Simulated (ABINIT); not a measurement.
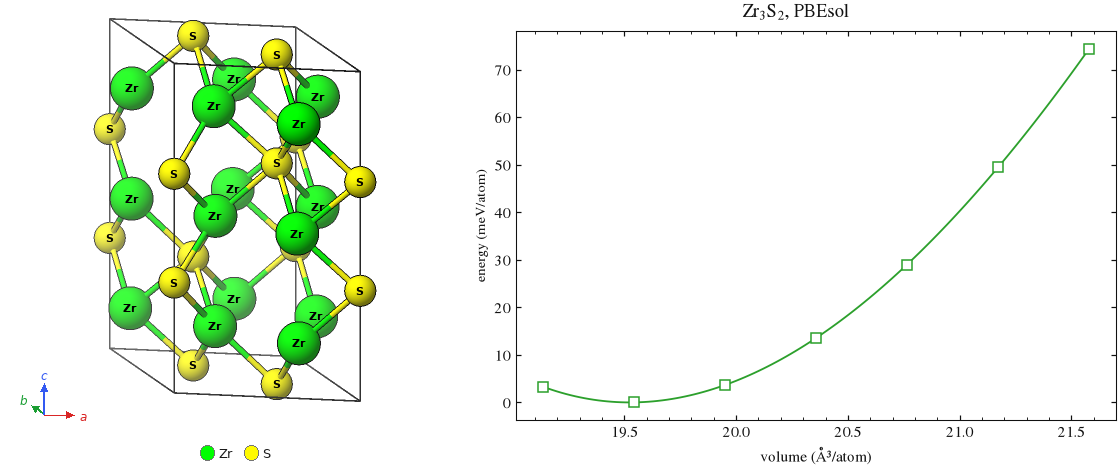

The figure shows the energy against volume for Zr₃S₂, space group R32 (No. 155). The conventional cell is drawn beside the plot.

The given structure:
```
CELL_PARAMETERS angstrom
2.90254 1.67578 3.48777
-2.90254 1.67578 3.48777
0.00000 -3.35156 3.48777
ATOMIC_POSITIONS crystal
Zr 0.83873 0.50000 0.16127
Zr 0.50000 0.16127 0.83873
Zr 0.16127 0.83873 0.50000
S 0.66502 0.66502 0.66502
S 0.33498 0.33498 0.33498
```

Computed with ABINIT 10.8.3: plane-wave DFT, no spin polarisation; energies at scaled volumes of the given cell, shape and fractions fixed, counted from the fit's minimum, third-order Birch-Murnaghan fit. Level: PBEsol.

- k mesh: 6×6×6
- occupations: Fermi–Dirac
- smearing width: 0.05 eV
- potentials: PseudoDojo NC SR PBEsol v0.4.1 standard
- wave cutoff: 898 eV

From this curve and the settings, what does the calculation give for the pressure at the same points?

The pressure falls from 2.74 GPa at volume 19.14 Å³/atom to −10.64 GPa at 21.58 Å³/atom, and changes sign near 19.52 Å³/atom.

```json
{"volume (Å³/atom)": "19.14", "pressure (GPa)": "2.74"}
{"volume (Å³/atom)": "19.54", "pressure (GPa)": "-0.14"}
{"volume (Å³/atom)": "19.95", "pressure (GPa)": "-2.73"}
{"volume (Å³/atom)": "20.36", "pressure (GPa)": "-5.04"}
{"volume (Å³/atom)": "20.76", "pressure (GPa)": "-7.12"}
{"volume (Å³/atom)": "21.17", "pressure (GPa)": "-8.98"}
{"volume (Å³/atom)": "21.58", "pressure (GPa)": "-10.64"}
```

Note: pressures at fixed basis lie under the slope of the energies; shape and atomic fractions are frozen while scaling, which makes layered, chain and framework solids too stiff.

Run time: the PBEsol equation of state behind this (5 atoms in its input) needed 7 min on 4 MPI ranks of Arm Neoverse V1. Launch command: `mpirun --bind-to none -np 4 abinit run.abi > log 2>&1`. The host was shared, so the time is rough.
